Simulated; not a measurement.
# Formation energy of V_F in MgF₂

An F vacancy (V_F) in MgF₂ (P4₂/mnm), in a supercell of 72 atoms. The total energies were computed with r²SCAN, at geometries from PBEsol. Zero on the horizontal axis is the valence edge.

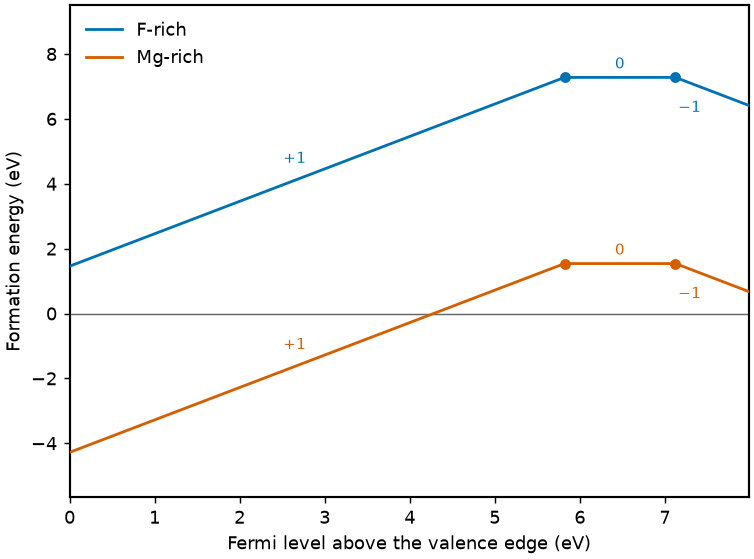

As the Fermi level rises through the gap, the lowest state goes +1 → 0 → −1. The transition levels are ε(+1/0) = 5.82 eV and ε(0/−1) = 7.12 eV, counted from the valence edge. Going from F-rich to Mg-rich conditions lowers all formation energies by 5.74 eV and leaves the transition levels where they are. Under Mg-rich conditions the energy falls below zero for some positions of the Fermi level, where the crystal would take up the defect by itself. Each limit is set by that element alone; where another compound of these elements is stable, the true range is narrower. Charge states from +1 to −1 were run. The corrections for finite cell size reach 0.46 eV. The gap is 7.98 eV in r²SCAN, as a rule still less than the measured one.

Wall times in the study that this comes from, which may hold more runs than are used here, all on 4 threads of Arm Neoverse V1, shared host:

| run | level | formula | atoms | charge | k-mesh | cutoff | wall time |
| --- | --- | --- | --- | --- | --- | --- | --- |
| SCF | r2SCAN | Mg24F47 | 71 | -1 | 1×1×1 | 500 eV | 44 s |
| SCF | r2SCAN, spin-polarised | Mg24F47 | 71 | 0 | 1×1×1 | 500 eV | 2.1 min |
| SCF | r2SCAN | Mg24F47 | 71 | +1 | 1×1×1 | 500 eV | 43 s |
| SCF and bands | r2SCAN | MgF2 | 6 | 0 | 2×2×3 | 500 eV | 7.1 s |
| place-levels (post-processing) | r2SCAN | Mg24F47 | 71 | 0 | – | – | 0.21 s |

Each time is that of one step. Some steps read the files of earlier runs, which need not all be listed here.
